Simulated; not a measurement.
Here is a crystal structure:

```
As In
1.0
     4.76754   -0.03135    0.01364
    -0.03135    4.87485   -0.04644
     0.01364   -0.04644    4.70186
As In
1 3
Cartesian
  -0.0313 4.8749 -0.0464
  4.7091 2.4151 2.2671
  2.3640 0.0085 2.2509
  2.3909 2.4725 4.5718
```

### Say what kind of structure these coordinates give.

Formula: In₃As. Space group: P1, with no symmetry beyond the lattice. It is a distorted form of a primitive cubic structure, space group Pm-3m (No. 221) within 0.45 Å: Cu₃Au (L1₂) type. One cell contains 3 In, 1 As, 4 atoms in all.

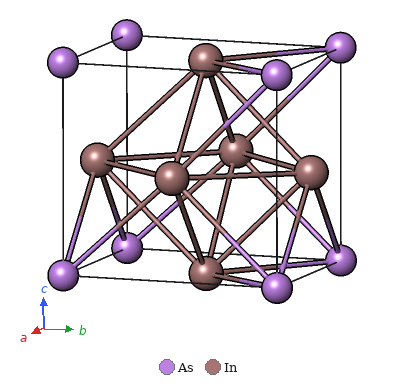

View slightly off an axis, drawn as a ball-and-stick model. The edges of the unit cell are marked. Colours: indium brown, arsenic purple.

The initial geometry was a structure listed in the Materials Project. The cell was then strained or its atoms displaced on purpose. It was run through an electronic-structure code as a DFT input.

At this level of theory the cell isn't at rest (stretched, at -5 GPa), so its distances can differ from those at equilibrium, the more so the softer the solid.

The PBEsol single point behind this (4 atoms in its input) took 2 min of wall time on one thread (processor not recorded). Launch command: `dft run input.yaml --threads 1 --pin off --max-ram 1331MiB --backend cpu --events-out ev --progress --plain --runs-dir out`. The program was a development build.
